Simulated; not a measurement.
# MnH2O2 (model structure): convergence and level of theory in optics, part 2 of 2

Aim: to see which settings the spectrum of MnH2O2 (model structure) depends on, and what each costs. The cell was made here by substitution or stacking, whether or not such a phase is known.

DFT, PBE+U, plane-wave PAW, default files, scalar-relativistic, independent-particle optical response without local fields.

So far. Step 4 (Functional LDA): The static polarisability goes from 0.889 to 0.951 Å, the least direct gap goes from 1.54 to 1.50 eV and the onset goes from 3.49 to 2.29 eV, at about the same cost. Step 5 (Line width, 0.03 eV): The static polarisability stays at 0.889 Å, the least direct gap stays at 1.54 eV and the onset goes from 3.49 to 2.25 eV, at about the same cost.

### 6. A changed input

In this try the input is made faulty on purpose, to show what that does.

File input.yaml:

```yaml
crystal:
  lattice:
    - [3.3904999965, -0.0060245319, 0.0]
    - [1.7012770313, 2.9327773498, 0.0]
    - [0.0, 0.0, 19.07]
  atoms:
    - { symbol: Mn, position: [0.2963448491, 0.3618093629, 0.5], spin: 4.0 }
    - { symbol: O, position: [-0.0369655249, 0.0284981988, 0.5560172469] }
    - { symbol: O, position: [0.6296560132, 0.6951197369, 0.4439827531] }
    - { symbol: H, position: [0.9629762406, 0.02847026, 0.6067116715] }
    - { symbol: H, position: [0.629683952, 0.6951779714, 0.3932883285] }
magnetization:
  spin_polarized: true
kpoints:
  mp_grid: { grid: [9, 9, 1] }
scf:
  occupations: { method: gaussian, width: 0.02 }
  max_iter: 60
hamiltonian:
  xc: pbe
  pseudopotentials: { kind: paw }
  hubbard: [{ species: Mn, l: d, u_eff: 3.9 }]
output:
  optics:
    e_range: [0, 12]
    de: 0.05
    sigma: 0.1
    nscf_kmesh: { grid: [1, 1, 1] }
    bands: { spectra_wanted_up_to: 12 }
    kdotp_interpolation: "off"
```

Run with:

```
> dft run input.yaml --threads 4 --pin off --max-ram 8192MiB --backend cpu --events-out ev --progress --plain --runs-dir out
```

Numbers of over 12 decimals in the logs are rounded to 6 here.

What it wrote:

```text
[...]
Crystal: 5 atoms, lattice volume = 189.820 Å³
Basis set: ecut = 420 eV, 3723 PW (Γ)
Bands: 22, of which v1, the nominal top of the filled ones, is band 15 counted from 1 (14 counted from 0)
Symmetry: 2 space group operations
[...]
k-points: 25 of 81 (time reversal used)
[...]
Starting moments: Σ|m| = 4 μB on 1 of 5 sites
[...]
SCF iter   1: F=—  HF=-5068.305068 eV  |F-HF|=—  |Δ(HF+E_count)|=         —  Δρ=5.02e-2 (↑5.02e-2 ↓4.35e-2)  dr2=1.22e1  dr2_m=1.31e0  M=5.000 μB ∫|m|=5.000 μB  β_m=1.00  ethr=3.10e-3  ⟨swp⟩=7.7  Hψ=6016  notcnv=0
[...]
SCF iter  15: F=-5065.388558 eV  HF=-5065.388558 eV  |F-HF|=3.64e-12  |Δ(HF+E_count)|=  1.03e-10  Δρ=4.35e-8 (↑4.25e-8 ↓4.35e-8)  dr2=8.08e-13  dr2_m=2.83e-12  M=5.000 μB ∫|m|=5.000 μB  ethr=1.00e-12  ⟨swp⟩=11.1  Hψ=5067  notcnv=0
SCF 1 converged in 15 iterations: F = -5065.388558 eV  dr2 = 8.08e-13
[...]
NSCF: frozen V_eff on 1 k-points
WARN: output.optics: on 1 of the rows wanted, those up to 12.000 eV, the energy-loss function is not bounded in the bands left out, and is left empty along some axis. In full: what the bands over the 48 summed would add to eps1, eps2 and the energy-loss function is held between a lower and an upper bound (13 Lanczos steps). eps1, eps2 and their loss function (loss_summed_bands) are given on every row as the summed ba [...]
SCF converged after 15 iterations
Magnetization: 5.0000 μB (17.0000 up, 12.0000 down)
Absolute magnetization: 5.0002 μB (∫|ρ↑−ρ↓|, with the PAW one-centre terms)
[...]
Per-site moments (μB) at R_I (Å): [(4.313539, 0.919795), (0.024089, 0.398781), (0.024089, 0.398781), (0.00307218, 0.398781), (0.00307218, 0.398781)]
Free energy (F): -5065.388558 eV
[...]
Internal energy: -5065.388558 eV  (E = F + TS)
E sigma→0 (E₀):  -5065.388558 eV
Fermi energy:    -0.228147 eV
[...]
--- Band table (eV; the first three rows and the last of 50) ---
  k-point 0 ↑: bands = [... 11 lower, -4.2770, -4.0223, -3.0139, -3.0129, -0.9975, -0.9971, 0.5408, 1.2000, ... 3 higher]
  k-point 1 ↑: bands = [... 11 lower, -4.3786, -4.0782, -3.1525, -2.9646, -1.2896, -1.0495, 0.8822, 1.4402, ... 3 higher]
  k-point 2 ↑: bands = [... 11 lower, -4.5325, -4.1661, -3.3085, -2.9765, -1.8855, -1.1343, 1.6904, 2.0613, ... 3 higher]
  k-point 24 ↓: bands = [... 11 lower, -3.5236, 3.4890, 4.1471, 4.2934, 4.3841, 4.6327, 5.0767, 5.3594, ... 3 higher]
Occupation matrices written to <dir>
```

Wall time 6.5 s (4 threads of Intel Xeon Platinum 8488C (Sapphire Rapids), shared host); peak memory 0.67 GiB; 23 s of CPU time.

The column dr2 measures how far the density is from self-consistency, as an energy; F and HF (Harris–Foulkes) agree once it is small.

The run finished. A setting was moved off its sound value on purpose, so it serves as a test and not as the result.

The fault put into the input: one k-point with the interpolation off (output.optics.kdotp_interpolation = "off" and output.optics.nscf_kmesh.grid = [1, 1, 1]).

The cure is to go back to the base run's input.

The static polarisability goes from 0.889 to 3.46 Å and the least direct gap stays at 1.54 eV, in 18 % of the base run's time.

The absorbance of the free sheet has structure finer than the step of the table below, so its rows give means over 0.5 eV, whole bins alone (the curve runs from 0 to 12 eV). Peaks (eV: height): sound run 8.25: 5.65, 8.70: 6.00, 9.95: 3.93; this run 2.20: 18.1, 3.60: 34.3, 5.85: 23.8, 6.35: 31.5, 6.80: 18.5, 9.00: 20.2, 10.65: 19.8.

The runs together. Table of absorbance of the free sheet by photon energy; means over each step:

```
photon energy (eV)  sound run (%)  this run (%)
               1.0              0             0
               1.5         0.0119             0
               2.0          0.130          5.06
               2.5          0.419          1.76
               3.0          0.342        2.4e-4
               3.5          0.738          18.7
               4.0           1.45          7.08
               4.5           1.15        0.0371
               5.0           1.06          4.91
               5.5           1.40          2.80
               6.0           1.48          9.25
               6.5           2.59          13.0
               7.0           3.73          7.58
               7.5           4.18          4.44
               8.0           5.17          5.30
               8.5           4.96          7.96
               9.0           5.46          9.67
               9.5           3.56        0.0978
              10.0           3.58             0
              10.5           3.41          8.04
              11.0           4.81          7.14
              11.5           5.43          2.05
```

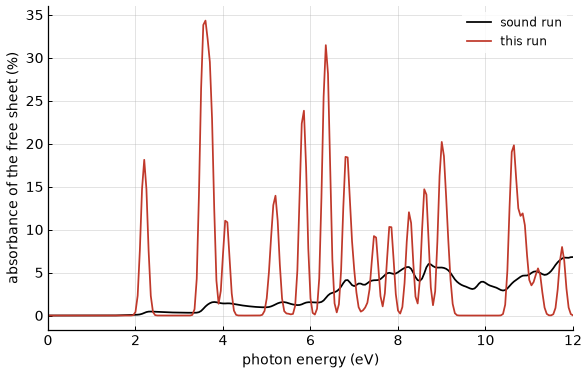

Absorbance of the free sheet, plotted against photon energy.

### 7. Uniaxial strain, x +2.0 %

Deforming the cell changes overlaps and with them gaps and oscillator strengths.

input.yaml, the sections that differ from step 6:

```yaml
crystal:
  lattice:
    - [3.4583099964, -0.0060245319, 0.0]
    - [1.7353025719, 2.9327773498, 0.0]
    - [0.0, 0.0, 19.07]
  atoms:
    - { symbol: Mn, position: [0.2963448491, 0.3618093629, 0.5], spin: 4.0 }
    - { symbol: O, position: [-0.0369655249, 0.0284981988, 0.5560172469] }
    - { symbol: O, position: [0.6296560132, 0.6951197369, 0.4439827531] }
    - { symbol: H, position: [0.9629762406, 0.02847026, 0.6067116715] }
    - { symbol: H, position: [0.629683952, 0.6951779714, 0.3932883285] }
scf:
  occupations: { method: gaussian, width: 0.02 }
output:
  optics:
    e_range: [0, 12]
    de: 0.05
    sigma: 0.1
    nscf_kmesh: { grid: [12, 12, 1] }
    bands: { spectra_wanted_up_to: 12 }
# magnetization, kpoints, hamiltonian: as in step 6
```

What it wrote:

```text
[...]
Crystal: 5 atoms, lattice volume = 193.616 Å³
Basis set: ecut = 420 eV, 3767 PW (Γ)
Bands: 22, of which v1, the nominal top of the filled ones, is band 15 counted from 1 (14 counted from 0)
[...]
k-points: 41 of 81 (time reversal used)
[...]
SCF 1 converged in 16 iterations: F = -5065.380960 eV  dr2 = 5.61e-12
[...]
SCF converged after 16 iterations
Magnetization: 5.0000 μB (17.0000 up, 12.0000 down)
[...]
Free energy (F): -5065.380960 eV
[...]
Fermi energy:    -0.340538 eV
[...]
(head of the table of spectra)
# eps_inf(xx yy zz) = 1.580074 1.576274 1.521156
# eps_inf_bands = all
# eps_inf_summed_bands(xx yy zz) = 1.519336 1.515845 1.471886
# eps_inf_completed(xx yy zz) = 1.580074 1.576274 1.521156
# k_sum = mesh_cells
# eps2_relative_error = 0.0011
# eps_inf_relative_error = 0.0057
# f_sum_n_eff(xx yy zz) = 9.975769 10.005585 12.117017 of n_electrons = 29.000000
# f_sum_n_eff_momentum_only(xx yy zz) = 7.758767 7.784741 9.804579
# n_bands = 48
# n_bands_set_by = photon_energy
# valid_up_to_ev = 16.725563
# evaluated_top_ev = 101.300000
# all_electron_strengths = true
# band_completion = completed
# lanczos_steps = 9
# wanted_up_to_ev = 12.000000
# change_inside_cells = 0.0010 (estimated)
```

Run time: 63 s. Hardware: 4 threads; peak memory 2.5 GiB.

Read-outs, printed or worked out from the files:

* site moments: 4.318, 0.02283, 0.02283, 0.002854, 0.002854 μB
* static polarisability along x: 0.8803 Å
* onset (0.5 % absorbance, or the direct gap if higher): 3.491 eV
* strongest absorbance peak: 11.68 eV
* peak absorbance: 6.764 %
* least direct gap on the mesh: 1.613 eV
* bands summed: 48
* spectra valid up to: 16.73 eV
* program's estimate of the k-sum error in Im epsilon: 0.11 %
* electrons in the f-sum: 9.976

The atoms keep their fractional positions in the strained cell; they aren't relaxed.

The static polarisability goes from 0.889 to 0.880 Å, the least direct gap goes from 1.54 to 1.61 eV and the onset stays at 3.49 eV, at 1.7 times the base run's time.

### 8. Functional r2SCAN

r2SCAN is a meta-GGA; through the kinetic-energy density it tends to open gaps somewhat over a GGA.

This step: DFT, r2SCAN+U, plane-wave PAW, default files, scalar-relativistic, independent-particle optical response without local fields.

Changes to input.yaml since step 7:

```diff
@@ -2,4 +2,4 @@
   lattice:
-    - [3.4583099964, -0.0060245319, 0.0]
-    - [1.7353025719, 2.9327773498, 0.0]
+    - [3.3904999965, -0.0060245319, 0.0]
+    - [1.7012770313, 2.9327773498, 0.0]
     - [0.0, 0.0, 19.07]
@@ -18,3 +18,3 @@
 hamiltonian:
-  xc: pbe
+  xc: r2scan
   pseudopotentials: { kind: paw }
```

What it wrote:

```text
[...]
Crystal: 5 atoms, lattice volume = 189.820 Å³
Basis set: ecut = 500 eV, 4845 PW (Γ), exchange–correlation on 100×100×576 points (64 copies of the dense FFT grid, shifted against one another)
Bands: 22, of which v1, the nominal top of the filled ones, is band 15 counted from 1 (14 counted from 0)
[...]
k-points: 25 of 81 (time reversal used)
[...]
SCF 1 converged in 18 iterations: F = -5074.111617 eV  dr2 = 3.51e-13
[...]
SCF converged after 18 iterations
Magnetization: 5.0000 μB (17.0000 up, 12.0000 down)
[...]
Free energy (F): -5074.111617 eV
[...]
Fermi energy:    -0.247597 eV
[...]
(head of the table of spectra)
# eps_inf(xx yy zz) = 1.481470 1.481458 1.458247
# eps_inf_bands = all
# eps_inf_summed_bands(xx yy zz) = 1.417507 1.417480 1.404710
# eps_inf_completed(xx yy zz) = 1.481470 1.481458 1.458247
# k_sum = mesh_cells
# eps2_relative_error = 0.0014
# eps_inf_relative_error = 0.0057
# f_sum_n_eff(xx yy zz) = 10.013219 10.012587 12.199580 of n_electrons = 29.000000
# f_sum_n_eff_momentum_only(xx yy zz) = 7.073841 7.073985 9.015235
# n_bands = 46
# n_bands_set_by = photon_energy
# valid_up_to_ev = 17.154154
# evaluated_top_ev = 105.100000
# all_electron_strengths = true
# band_completion = completed
# lanczos_steps = 10
# wanted_up_to_ev = 12.000000
# change_inside_cells = 0.0008 (estimated)
```

Wall time 76 s (4 threads); peak memory 2.2 GiB.

Read-outs, printed or worked out from the files:

```
absolute magnetization                                : 5.001 μB
site moments                                          : 4.367, 0.02314, 0.02314, 0.002626, 0.002626 μB
static polarisability along x                         : 0.7307 Å
onset (0.5 % absorbance, or the direct gap if higher) : 4.174 eV
strongest absorbance peak                             : 9.655 eV
peak absorbance                                       : 6.102 %
least direct gap on the mesh                          : 2.261 eV
bands summed                                          : 46
spectra valid up to                                   : 17.15 eV
program's estimate of the k-sum error in Im epsilon   : 0.14 %
electrons in the f-sum                                : 10.01
```

The absorbance of the free sheet has structure finer than the step of the table below, so its rows give means over 1 eV, whole bins alone (the curve runs from 0 to 12 eV). Peaks (eV: height): base run 8.2: 5.65, 8.7: 6.00, 9.9: 3.93; functional r2SCAN 8.9: 5.21, 9.7: 6.10, 10.2: 6.00.

The runs together. Table of absorbance of the free sheet by photon energy; means over each step:

```
photon energy (eV)  base run (%)  functional r2SCAN (%)
                 1        1.4e-4                      0
                 2         0.182                0.00581
                 3         0.360                  0.237
                 4          1.31                  0.575
                 5          1.17                   1.29
                 6          1.60                   1.26
                 7          3.61                   1.85
                 8          4.88                   3.07
                 9          4.99                   4.63
                10          3.35                   5.53
                11          4.57                   3.91
```

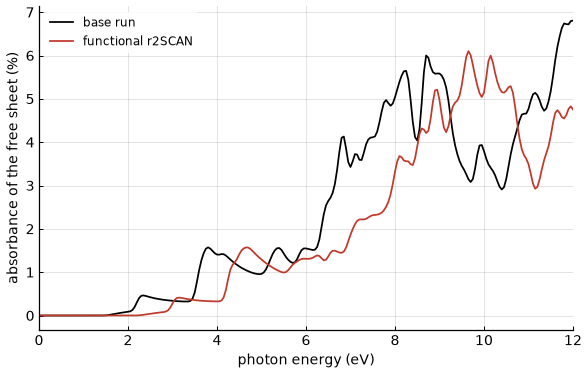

Absorbance of the free sheet against photon energy.

The static polarisability goes from 0.889 to 0.731 Å, the least direct gap goes from 1.54 to 2.26 eV and the onset goes from 3.49 to 4.17 eV, at 2.1 times the base run's time.

### 9. Runs side by side

Missteps, static runs and runs along another axis are left out of this table.

Times are for 4 threads of Intel Xeon Platinum 8488C (Sapphire Rapids), shared host. The runs compared:

```
no.                        run  static polarisability along x (Å)  onset (0.5 % absorbance, or the direct gap if higher) (eV)  least direct gap on the mesh (eV)  time  memory (GiB)
  1                   spectrum                             0.8887                                                       3.488                              1.538  36 s           1.7
  2             functional LDA                             0.9514                                                       2.294                              1.496  37 s           1.7
  3        line width, 0.03 eV                             0.8889                                                       2.248                              1.538  39 s           1.7
  4  uniaxial strain, x +2.0 %                             0.8803                                                       3.491                              1.613  63 s           2.5
  5          functional r2SCAN                             0.7307                                                       4.174                              2.261  76 s           2.2
```

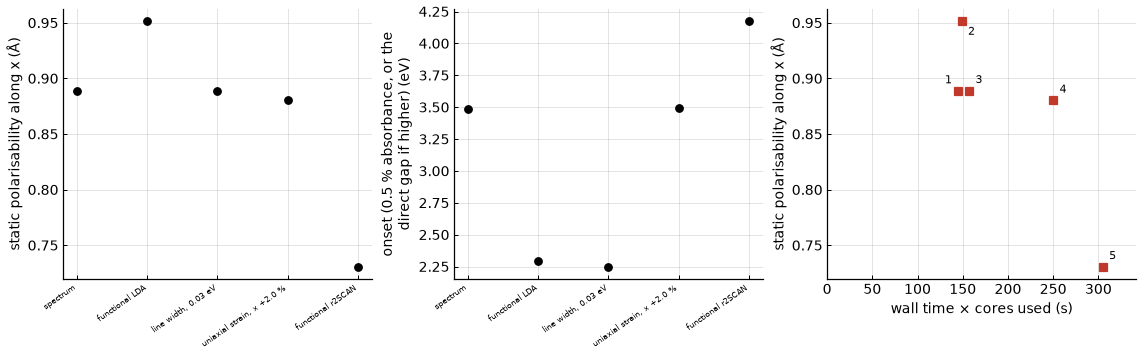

The series as plots; the last panel sets the first result against cost, with the runs numbered as in the table.

### 10. Summary of results

| Property | Result |
| --- | --- |
| static polarisability along x | 0.889 Å |
| onset (0.5 % absorbance, or the direct gap if higher) | 3.49 eV |

What this shows: The static polarisability, missteps apart, moves most in “functional r2SCAN” (-18 %) and “functional LDA” (+7 %). It changes by under 1 % in “uniaxial strain, x +2.0 %” and “line width, 0.03 eV”. The absorbance passes 0.5 % only at 3.49 eV, 1.95 eV above the least direct gap: the lowest transitions are weak or forbidden for this polarisation, or few states take part. Across the runs of step 9 the static polarisability along x runs from 0.731 Å (functional r2SCAN) to 0.951 Å (functional LDA), while the wall time spans a factor of 2.1. Excitons and phonon-assisted transitions are missing, and so are local fields. In the base run ε includes the program's bounded estimate of what the bands above those summed add. The magnetic state comes from one start and need not be the lowest. In the base run the cell is 19.1 Å high, and the in-plane polarisability is (ε − 1) times that height over 4π; a run in another cell uses its own height.

[Logs are printed without paths, hosts, clocks, repeated set-up lines and the standing remarks that a program may print on its own settings, such as how far it seeks lower states.]

[Hosts, paths, dates, database ids (printed as entryN), source tags and the programs' standing remarks are cut or masked in the printed files.]
